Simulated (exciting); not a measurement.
# X-ray absorption near the F K edge of RbAlF₄ from the Bethe–Salpeter equation

RbAlF₄, tetragonal, space group P4/mmm (No. 123), with a = 3.659 Å and c = 6.306 Å. The all-electron program exciting solved the Bethe–Salpeter equation for the F K edge on LDA bands, with 35 empty bands on 4 × 4 × 2 k-points and a Lorentzian half width of 0.45 eV. The legend names which part of the interaction between the excited electron and the core hole is kept.

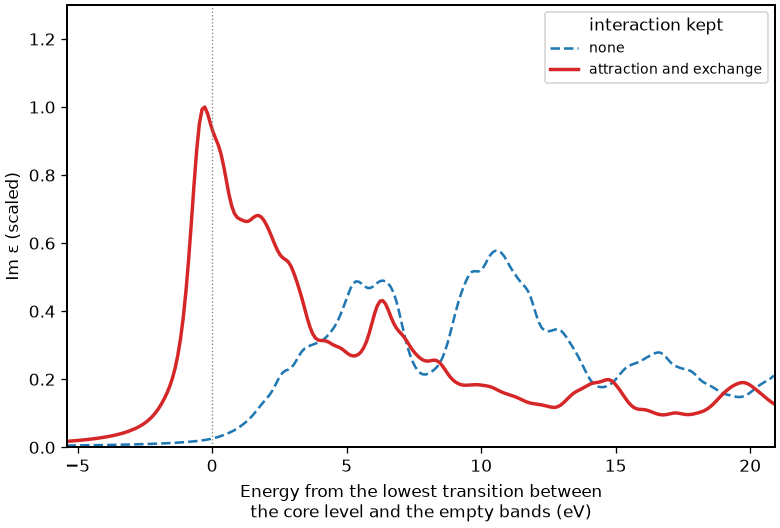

In the range drawn the curve without any interaction is highest at 10.6 eV, the one with the full interaction at −0.3 eV. Of the absorption drawn, the part below 3 eV rises from 6 to 47 %: the attraction between the electron and the hole moves weight down. The first bright line lies 0.7 eV below the plot's zero: there the electron is bound to the core hole, though the broadening merges the line with its neighbours. On 32 k-points such energies aren't converged. Leaving out the exchange part of the interaction changes the curve by at most 6 % of its height. Fine structure above the first lines is partly a ripple of the mesh. The computed onset is no measured edge energy, so only energy differences are shown. The crystal has two inequivalent F sites; this is one of them.

Measured cost of the runs behind these results (exciting, LDA, LAPW, RbAlF4, 6 atoms), on shared hosts:

| run | k-mesh | empty bands | hardware | wall time |
| --- | --- | --- | --- | --- |
| SCF | 4×4×3 | – | 2 MPI ranks of Intel Xeon at 2.50GHz (Skylake/Cascade Lake) | 13 min |
| core-level BSE, from stored matrix elements | 4×4×2 | 35 | 2 MPI ranks of Intel Xeon at 2.50GHz (Skylake/Cascade Lake) | 38 min |
| independent-particle core spectrum, from stored matrix elements | 4×4×2 | 35 | 2 threads of Intel Xeon at 2.50GHz (Skylake/Cascade Lake) | 4.5 s |
| core-level BSE without exchange, from stored matrix elements | 4×4×2 | 35 | 2 threads of Intel Xeon at 2.50GHz (Skylake/Cascade Lake) | 36 s |

Each time is that of one step. Some steps read the files of earlier runs, which need not all be listed here.
